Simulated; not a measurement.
# RbCOF3 (P2_1/c): the host for defect calculations, part 2 of 4

Before any defect goes in: RbCOF3 (P2_1/c) at rest, and how it screens a charge.

Plane-wave PAW DFT, PBEsol; relaxation of the host's cell and atoms; PAW set soft_1 (the session's first sound run).

So far: Starting point; Host cell relaxation.

## (3) Dielectric tensors of the host

The response to a uniform electric field gives the electronic dielectric tensor.

This step: plane-wave PAW DFPT, PBEsol; dielectric tensors, Born charges and zone-centre modes of the host; PAW set soft_1.

eps/input.yaml reads:

```yaml
crystal:
  lattice:
    - [5.7135271961, 0.0, -0.0571509131]
    - [0.0, 7.408268951, 0.0]
    - [-0.1159795649, 0.0, 8.9569983964]
  atoms:
    - { symbol: Rb, position: [0.7228130945, 0.6574860509, 0.1741837544] }
    - { symbol: Rb, position: [0.2771869055, 0.3425139491, 0.8258162456] }
    - { symbol: Rb, position: [0.2771869055, 0.1574860509, 0.3258162456] }
    - { symbol: Rb, position: [0.7228130945, 0.8425139491, 0.6741837544] }
    - { symbol: C, position: [0.7385589075, 0.2029771192, 0.0748765386] }
    - { symbol: C, position: [0.2614410925, 0.7970228808, 0.9251234614] }
    - { symbol: C, position: [0.2614410925, 0.7029771192, 0.4251234614] }
    - { symbol: C, position: [0.7385589075, 0.2970228808, 0.5748765386] }
    - { symbol: O, position: [0.5623022572, 0.2956976059, 0.0908184087] }
    - { symbol: O, position: [0.4376977428, 0.7043023941, 0.9091815913] }
    - { symbol: O, position: [0.4376977428, 0.7956976059, 0.4091815913] }
    - { symbol: O, position: [0.5623022572, 0.2043023941, 0.5908184087] }
    - { symbol: F, position: [0.778217666, 0.0641977898, 0.1819013068] }
    - { symbol: F, position: [0.221782334, 0.9358022102, 0.8180986932] }
    - { symbol: F, position: [0.221782334, 0.5641977898, 0.3180986932] }
    - { symbol: F, position: [0.778217666, 0.4358022102, 0.6819013068] }
    - { symbol: F, position: [0.9576387711, 0.299023654, 0.0845137297] }
    - { symbol: F, position: [0.0423612289, 0.700976346, 0.9154862703] }
    - { symbol: F, position: [0.0423612289, 0.799023654, 0.4154862703] }
    - { symbol: F, position: [0.9576387711, 0.200976346, 0.5845137297] }
    - { symbol: F, position: [0.7589118591, 0.3889367102, 0.4388673186] }
    - { symbol: F, position: [0.2410881409, 0.6110632898, 0.5611326814] }
    - { symbol: F, position: [0.2410881409, 0.8889367102, 0.0611326814] }
    - { symbol: F, position: [0.7589118591, 0.1110632898, 0.9388673186] }
basis:
  ecutwfc: 420
hamiltonian:
  xc: pbesol
  pseudopotentials: { kind: paw, paw: { folder: soft_1 }, xc_functional: pbe }
kpoints:
  mp_grid: { grid: [4, 4, 3] }
scf:
  occupations: { method: fixed }
  max_iter: 100
phonons:
  method: dfpt
  dielectric: true
  rigid_motions: translations
```

The run is started by

```
$ dft run input.yaml --threads 4 --pin off --max-ram 15073MiB --backend cpu --events-out ev --progress --plain --runs-dir out
```

Numbers of over 12 decimals in the logs are rounded to 6 here.

Output:

```text
[...]
Crystal: 24 atoms, lattice volume = 379.077 Å³
Basis set: ecut = 420 eV, 7433 PW (Γ), exchange–correlation on 80×100×120 points (8 copies of the dense FFT grid, shifted against one another)
Bands: 104, of which v1, the nominal top of the filled ones, is band 80 counted from 1 (79 counted from 0)
Symmetry: 4 space group operations
k-points: 26 of 48 (irreducible under 1 space group operation, time reversal used)
[...]
SCF iter   1: F=—  HF=-25738.940932 eV  |F-HF|=—  |Δ(HF+E_count)|=         —  Δρ=1.34e-1  dr2=8.39e1  ethr=3.10e-3  ⟨swp⟩=5.0  Hψ=9945  notcnv=0  defer=536
[...]
SCF iter  15: F=-25709.185949 eV  HF=-25709.185949 eV  |F-HF|=1.46e-11  |Δ(HF+E_count)|=  8.73e-11  Δρ=5.17e-8  dr2=1.23e-11  ethr=1.00e-12  ⟨swp⟩=20.0  Hψ=24776  notcnv=0
SCF 1 converged in 15 iterations: F = -25709.185949 eV  dr2 = 1.23e-11
[...]
NSCF: frozen V_eff on 6 k-points
[...]
DFPT response loops at q = (0, 0, 0) (fractional): preconditioner auto → none (the input reference at scf.mixing.eps_inf says where Resta's filter doesn't serve); β = 0.50; Anderson in place of MSR1
DFPT response loops at Γ: preconditioner auto → none (the input reference at scf.mixing.eps_inf says where Resta's filter doesn't serve); β = 0.50; Broyden in place of MSR1
SCF converged after 15 iterations
Free energy (F): -25709.185949 eV
[...]
Internal energy: -25709.185949 eV  (E = F + TS)
E sigma→0 (E₀):  -25709.185949 eV
Fermi energy:    0.934786 eV
[...]
--- Band table (eV; the first three rows and the last of 26) ---
[...]
[... further k-points left out ...]
--- Phonons (Γ-DFPT): 18 representative perturbations + reference (Σ response iterations 108) ---
  k mesh reduced under 1 symmetry operation, with k and −k counted as one. Each operation leaves every solved perturbation unchanged. A smaller set is not considered because the run solves the response to a homogeneous field
  ASR residual: 7.760e-5 → 0.000e0 eV/Å²; symmetrization residual: 4.397e-6 eV/Å²
  ASR residual per site (eV/Å²): 2.30e-5 2.30e-5 2.30e-5 2.30e-5 2.61e-5 2.61e-5 2.61e-5 2.61e-5 7.76e-5 7.76e-5 7.76e-5 7.76e-5 6.63e-5 6.63e-5 6.63e-5 6.63e-5 3.72e-5 3.72e-5 3.72e-5 3.72e-5 3.02e-5 3.02e-5 3.02e-5 3.02e-5
  Γ frequencies (cm⁻¹): 0.00 0.00 0.00 30.09 34.77 37.30 38.73 44.00 45.92 50.93 52.01 53.61 53.83 53.96 55.90 57.56 63.81 64.07 73.15 76.62 78.18 79.72 80.17 82.71 83.70 87.73 87.79 101.76 107.95 108.41 108.42 112.11 121.25 121.27 123.82 127.79 399.73 399.74 [...]
  ε∞ (high-frequency dielectric tensor):
        2.016850     0.000000    -0.002198
        0.000000     1.977335    -0.000000
       -0.002198    -0.000000     1.959312
  ε⁰ (static dielectric tensor: ions relaxed, cell fixed):
        6.654988    -0.000000    -0.575807
       -0.000000     5.766883     0.000000
       -0.575806     0.000000     5.941490
  ε⁰ − ε∞ (ionic part):
        4.638138    -0.000000    -0.573609
       -0.000000     3.789548     0.000000
       -0.573609     0.000000     3.982178
  softest optical mode at Γ: 30.09 cm⁻¹; the repairs (sum rule, projections) moved no ω² at Γ by more than (2.96 cm⁻¹)²
  Born effective charges Z* (e; rows j = field, columns β = displacement):
    site 0:
         1.22348   -0.02210    0.01533
         0.00393    1.23229   -0.01130
         0.01889   -0.01123    1.26187
    site 1:
         1.22348   -0.02210    0.01533
         0.00393    1.23229   -0.01130
         0.01889   -0.01123    1.26187
    site 2:
         1.22348    0.02210    0.01533
        -0.00393    1.23229    0.01130
         0.01889    0.01123    1.26187
    site 3:
         1.22348    0.02210    0.01533
        -0.00393    1.23229    0.01130
         0.01889    0.01123    1.26187
    site 4:
         3.00278   -0.39666   -0.06367
        -0.45229    2.57709    0.03999
        -0.09192    0.11804    2.32062
    site 5:
         3.00278   -0.39666   -0.06367
        -0.45229    2.57709    0.03999
        -0.09192    0.11804    2.32062
    site 6:
         3.00278    0.39666   -0.06367
         0.45229    2.57709   -0.03999
        -0.09192   -0.11804    2.32062
    site 7:
         3.00278    0.39666   -0.06367
         0.45229    2.57709   -0.03999
        -0.09192   -0.11804    2.32062
    site 8:
        -1.64313    0.49200    0.09530
         0.48089   -1.23815   -0.04869
         0.09910   -0.07933   -0.94663
    site 9:
        -1.64313    0.49200    0.09530
         0.48089   -1.23815   -0.04869
         0.09910   -0.07933   -0.94663
    site 10:
        -1.64313   -0.49200    0.09530
[...]
site 11:
[...]
site 12:
[...]
site 13:
[...]
site 14:
[...]
site 15:
[...]
site 16:
[...]
site 17:
[...]
site 18:
[...]
site 19:
[...]
site 20:
[...]
site 21:
[...]
site 22:
[...]
site 23:
[...]
Z* charge neutrality: 4.610e-5 e pre-enforcement
  k-mesh period / interband length: 22.9 Å / 0.89 Å = 25.80 at k = (0.0000, 0.0000, 0.0000), direct gap 6.360 eV — 14 or more, which is no proof of convergence
  optical modes at Γ without the LO–TO term, one row a degenerate level:
      ω (cm⁻¹)  modes    IR ((D/Å)²/amu)
[...]
and 54 stable rows of less than 1 % of the strongest line; every row is in the event stream and, under method: dfpt, the table optical_modes.tsv
  optical modes at Γ + LO–TO along q̂ = [1.0000, 0.0000, 0.0000]:
      ω (cm⁻¹)  modes    IR ((D/Å)²/amu)
[...]
optical modes at Γ + LO–TO along q̂ = [0.0000, 1.0000, 0.0000]:
      ω (cm⁻¹)  modes    IR ((D/Å)²/amu)
[...]
optical modes at Γ + LO–TO along q̂ = [0.0000, 0.0000, 1.0000]:
      ω (cm⁻¹)  modes    IR ((D/Å)²/amu)
[...]
83.70      1             0.7664
        108.42      1             1.8308
        112.35      1             2.2849
        152.90      1             2.7099
        538.94      1             2.6314
        545.96      1             2.4264
        783.44      1            18.5571
        845.55      1            39.8550
        852.59      1            11.2860
        982.43      1            58.2265
       1551.35      1            69.2547
       1551.35      1            32.3652
[...]
```

It took 13 min on 4 threads of Intel Xeon Platinum 8488C (Sapphire Rapids), shared host; peak memory 9 GiB.

Electronic dielectric tensor:

```
2.02 0.00 0.00
0.00 1.98 0.00
0.00 0.00 1.96
```

Static dielectric tensor:

```
 6.66  0.00 -0.58
 0.00  5.77  0.00
-0.58  0.00  5.94
```

The principal values of the electronic dielectric tensor are 1.96, 1.98 and 2.02. The principal values of the static dielectric tensor are 5.62, 5.77 and 6.98.

## (4) Primitive cell on a dense mesh

A dense mesh gives the host's converged energy, against which the supercell's sampling is tested.

This step: plane-wave PAW DFT, PBEsol; single point of the host's primitive cell on a dense mesh; PAW set soft_1.

dense/input.yaml, as its differences from eps/input.yaml of step 3:

```diff
@@ -32,2 +32,3 @@
   ecutwfc: 420
+  xc_grid: 2
 hamiltonian:
@@ -36,9 +37,5 @@
 kpoints:
-  mp_grid: { grid: [4, 4, 3] }
+  mp_grid: { grid: [5, 4, 3] }
 scf:
-  occupations: { method: fixed }
-  max_iter: 100
-phonons:
-  method: dfpt
-  dielectric: true
-  rigid_motions: translations
+  occupations: { method: fermi_dirac, width: 0.01 }
+  max_iter: 80
```

Output:

```text
[...]
Crystal: 24 atoms, lattice volume = 379.077 Å³
Basis set: ecut = 420 eV, 7433 PW (Γ), exchange–correlation on 80×100×120 points (8 copies of the dense FFT grid, shifted against one another)
Bands: 104, of which v1, the nominal top of the filled ones, is band 80 counted from 1 (79 counted from 0)
Symmetry: 4 space group operations
[...]
k-points: 24 of 60
[...]
SCF iter   1: F=—  HF=-25738.940211 eV  |F-HF|=—  |Δ(HF+E_count)|=         —  Δρ=1.34e-1  dr2=8.39e1  ethr=3.10e-3  ⟨swp⟩=7.0  Hψ=11727  notcnv=0  defer=158
[...]
SCF iter  10: F=-25709.185789 eV  HF=-25709.185789 eV  |F-HF|=3.31e-7  |Δ(HF+E_count)|=   2.48e-7  Δρ=9.09e-6  dr2=2.75e-7  ethr=2.37e-10  ⟨swp⟩=2.0  Hψ=7876  notcnv=0
SCF 1 converged in 10 iterations: F = -25709.185789 eV  dr2 = 2.75e-7
[...]
SCF converged after 10 iterations
Free energy (F): -25709.185789 eV
[...]
Internal energy: -25709.185789 eV  (E = F + TS)
E sigma→0 (E₀):  -25709.185789 eV
Fermi energy:    4.124596 eV
[...]
```

It took 12 s on 4 threads; peak memory 1.5 GiB; 47 s of CPU time.

## (5) Self-consistent run

This step: plane-wave PAW DFT, PBEsol; single point of the defect-free supercell, a test of its k-points; PAW set soft_1.

System of this step: RbCOF3 (P2_1/c). The cell holds 48 atoms: 8 Rb, 8 C, 8 O and 24 F. Its edges and angles: a = 11.624 Å, b = 10.514 Å, c = 9.356 Å, α = 71.3°, β = 60.4°, γ = 49.7°.

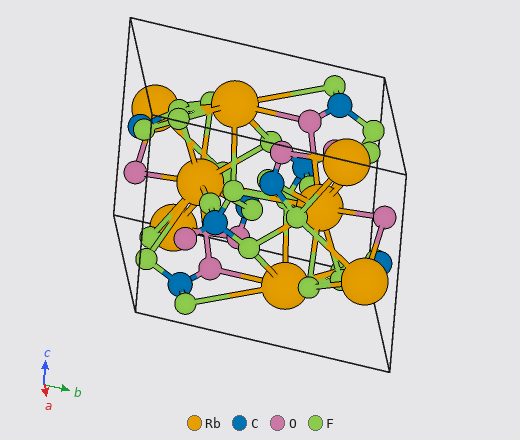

The cell of this step (rubidium orange, carbon blue, oxygen pink, fluorine green).

pristine.sampling/input.yaml reads:

```yaml
crystal:
  lattice:
    - [-0.1159795649, 7.408268951, 8.9569983964]
    - [5.5975476312, 0.0, 8.8998474833]
    - [5.7135271961, 7.408268951, -0.0571509131]
  atoms:
    - { symbol: Rb, position: [0.0544283554, 0.119755399, 0.6030576955] }
    - { symbol: Rb, position: [0.5544283554, 0.619755399, 0.1030576955] }
    - { symbol: Rb, position: [0.4455716446, 0.380244601, 0.8969423045] }
    - { symbol: Rb, position: [0.9455716446, 0.880244601, 0.3969423045] }
    - { symbol: Rb, position: [0.1030576955, 0.2227585501, 0.0544283554] }
    - { symbol: Rb, position: [0.6030576955, 0.7227585501, 0.5544283554] }
    - { symbol: Rb, position: [0.3969423045, 0.2772414499, 0.4455716446] }
    - { symbol: Rb, position: [0.8969423045, 0.7772414499, 0.9455716446] }
    - { symbol: C, position: [0.2696473751, 0.8052291634, 0.9333297441] }
    - { symbol: C, position: [0.7696473751, 0.3052291634, 0.4333297441] }
    - { symbol: C, position: [0.2303526249, 0.6947708366, 0.5666702559] }
    - { symbol: C, position: [0.7303526249, 0.1947708366, 0.0666702559] }
    - { symbol: C, position: [0.4333297441, -0.0082062826, 0.2696473751] }
    - { symbol: C, position: [0.9333297441, 0.4917937174, 0.7696473751] }
    - { symbol: C, position: [0.0666702559, 0.5082062826, 0.2303526249] }
    - { symbol: C, position: [0.5666702559, 1.0082062826, 0.7303526249] }
    - { symbol: O, position: [0.4121068787, 0.67871153, 0.8835907272] }
    - { symbol: O, position: [0.9121068787, 0.17871153, 0.3835907272] }
    - { symbol: O, position: [0.0878931213, 0.82128847, 0.6164092728] }
    - { symbol: O, position: [0.5878931213, 0.32128847, 0.1164092728] }
    - { symbol: O, position: [0.3835907272, 0.0255908642, 0.4121068787] }
    - { symbol: O, position: [0.8835907272, 0.5255908642, 0.9121068787] }
    - { symbol: O, position: [0.1164092728, 0.4744091358, 0.0878931213] }
    - { symbol: O, position: [0.6164092728, 0.9744091358, 0.5878931213] }
    - { symbol: F, position: [0.2339407153, 0.9479605915, 0.8302570745] }
    - { symbol: F, position: [0.7339407153, 0.4479605915, 0.3302570745] }
    - { symbol: F, position: [0.2660592847, 0.5520394085, 0.6697429255] }
    - { symbol: F, position: [0.7660592847, 0.0520394085, 0.1697429255] }
    - { symbol: F, position: [0.3302570745, -0.0121583813, 0.2339407153] }
    - { symbol: F, position: [0.8302570745, 0.4878416187, 0.7339407153] }
    - { symbol: F, position: [0.1697429255, 0.5121583813, 0.2660592847] }
    - { symbol: F, position: [0.6697429255, 1.0121583813, 0.7660592847] }
    - { symbol: F, position: [0.2129493063, 0.8715644234, 0.0860743477] }
    - { symbol: F, position: [0.7129493063, 0.3715644234, 0.5860743477] }
    - { symbol: F, position: [0.2870506937, 0.6284355766, 0.4139256523] }
    - { symbol: F, position: [0.7870506937, 0.1284355766, 0.9139256523] }
    - { symbol: F, position: [0.0860743477, 0.3294119226, 0.7129493063] }
    - { symbol: F, position: [0.5860743477, 0.8294119226, 0.2129493063] }
    - { symbol: F, position: [0.4139256523, 0.1705880774, 0.7870506937] }
    - { symbol: F, position: [0.9139256523, 0.6705880774, 0.2870506937] }
    - { symbol: F, position: [0.0344460848, 0.4044212338, 0.3544906253] }
    - { symbol: F, position: [0.5344460848, 0.9044212338, 0.8544906253] }
    - { symbol: F, position: [0.4655539152, 0.0955787662, 0.1455093747] }
    - { symbol: F, position: [0.9655539152, 0.5955787662, 0.6455093747] }
    - { symbol: F, position: [0.3544906253, 0.706642056, 0.5344460848] }
    - { symbol: F, position: [0.8544906253, 0.206642056, 0.0344460848] }
    - { symbol: F, position: [0.1455093747, 0.793357944, 0.9655539152] }
    - { symbol: F, position: [0.6455093747, 0.293357944, 0.4655539152] }
basis:
  ecutwfc: 420
  xc_grid: 2
hamiltonian:
  xc: pbesol
  pseudopotentials: { kind: paw, paw: { folder: soft_1 }, xc_functional: pbe }
kpoints:
  mp_grid: { grid: [1, 1, 1], shift: [0.25, 0.25, 0.25] }
scf:
  occupations: { method: fermi_dirac, width: 0.01 }
  max_iter: 80
```

Output:

```text
[...]
Crystal: 48 atoms, lattice volume = 758.154 Å³
Basis set: ecut = 420 eV, 14837 PW (Γ), exchange–correlation on 160×144×128 points (8 copies of the dense FFT grid, shifted against one another)
Bands: 208, of which v1, the nominal top of the filled ones, is band 160 counted from 1 (159 counted from 0)
Symmetry: 4 space group operations
k-points: 1
[...]
SCF iter   1: F=—  HF=-51477.844480 eV  |F-HF|=—  |Δ(HF+E_count)|=         —  Δρ=1.34e-1  dr2=1.68e2  ethr=3.10e-3  ⟨swp⟩=6.0  Hψ=907  notcnv=0  defer=35
[...]
SCF iter  11: F=-51418.359027 eV  HF=-51418.359027 eV  |F-HF|=6.37e-8  |Δ(HF+E_count)|=   1.22e-6  Δρ=2.62e-6  dr2=4.98e-8  ethr=2.37e-10  ⟨swp⟩=3.0  Hψ=421  notcnv=0
SCF 1 converged in 11 iterations: F = -51418.359027 eV  dr2 = 4.98e-8
[...]
SCF converged after 11 iterations
Free energy (F): -51418.359027 eV
[...]
Internal energy: -51418.359027 eV  (E = F + TS)
E sigma→0 (E₀):  -51418.359027 eV
Fermi energy:    4.230206 eV
[...]
```

The job ended after 3.7 s (4 threads; peak memory 1.2 GiB).

This step gave:

```yaml
energy_over_dense_mesh: 2.61e-4 eV/atom
```

[end of part 2 of 4]

[Logs are printed without paths, hosts, clocks, repeated set-up lines and the standing remarks that a program may print on its own settings, such as how far it seeks lower states.]

[Hosts, paths, dates, database ids (printed as entryN), source tags and the programs' standing remarks are cut or masked in the printed files.]

[Runs of the host that timed out are not shown.]

[For some hosts the program warned that the k-mesh of the response run may be too coarse for force constants and the static dielectric constant; such warnings are not always shown.]
